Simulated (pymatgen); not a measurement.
# KCu₄As₂: powder lines when the lattice is scaled

KCu₄As₂, trigonal, space group R3̄m (No. 166), a = 4.087 Å and c = 25.867 Å (computed by DFT). Kinematic patterns for Cu Kα radiation (1.5418 Å), computed for this cell and for copies with all axes scaled by +0.5 % and +1.0 %.

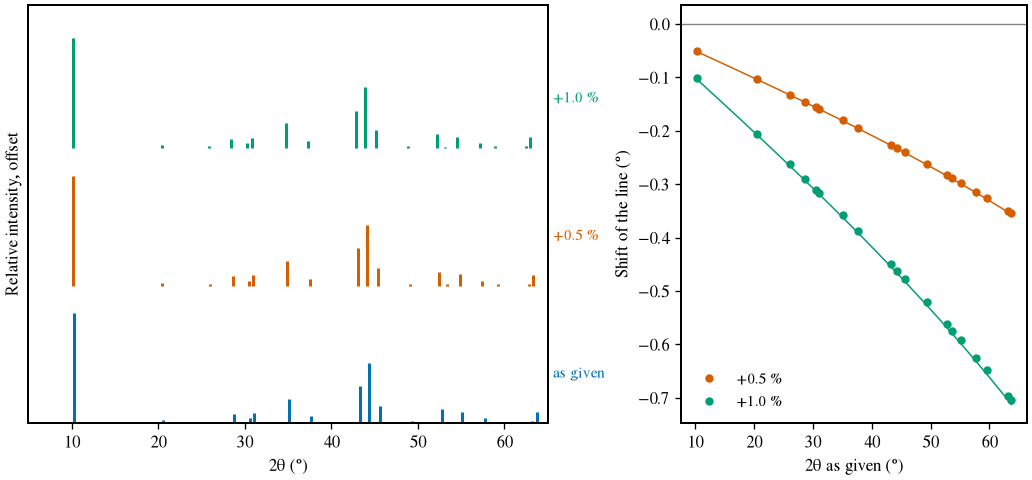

When every axis grows by 1.0 %, (003) at 10.26° moves by −0.10° and (0 2 10) at 63.72° by −0.70°. Differentiating Bragg's law gives Δ(2θ) = −2 tan θ · Δd/d (the curves on the right), so the same strain shifts lines at high angles most. That's why lattice constants are best taken from them. Whether KCu₄As₂ takes this structure at room conditions isn't tested here.

Measured cost of the runs behind these results (pymatgen, X-ray powder pattern, KCu4As2): 2 runs, 1.5 s each, on 1 thread of Arm Neoverse V1, shared host.
